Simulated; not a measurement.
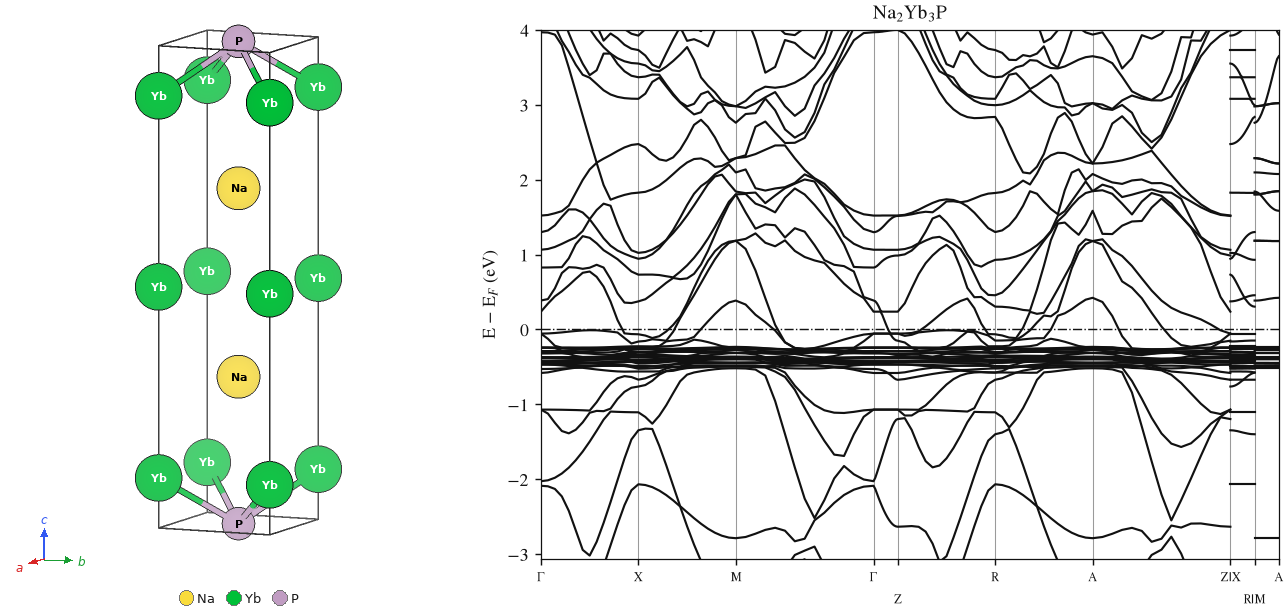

Band structure, beside the structure. Energies are counted from the Fermi level.

System: Na₂Yb₃P, space group P4/mmm (No. 123), 6 atoms in the cell.

Computed with an electronic-structure code: DFT LDA, scalar-relativistic, plane waves, PAW, no spin polarisation, 10×10×4 k mesh, 420 eV cutoff, Gaussian smearing of 0.1 eV.

Q: Is there a gap at the Fermi level?

A: A metal: 3 bands cross the Fermi level along this path.

Q: Which levels at Γ lie nearest to the Fermi level?

A: At Γ the nearest levels lie 0.06 eV below and 0.24 eV above the Fermi level.

Q: Are there flat bands near the Fermi level?

A: 19 bands within 1.5 eV of the Fermi level are narrower than 0.3 eV along the path; they lie between −0.7 and −0.1 eV and signal localised states.

The structure is an invented one, so it need not be a known or stable phase. The atoms aren't at rest in this cell (largest force 0.4 eV/Å), so the relaxed material can differ. Spin-orbit coupling is left out, which matters for Yb.

The LDA single point behind this (6 atoms in its input) needed 96 s of wall time on one thread of AMD EPYC 9R14 (Zen 4), with a peak memory of 1.2 GiB. The host was shared, so the time is rough. The program was a development build.
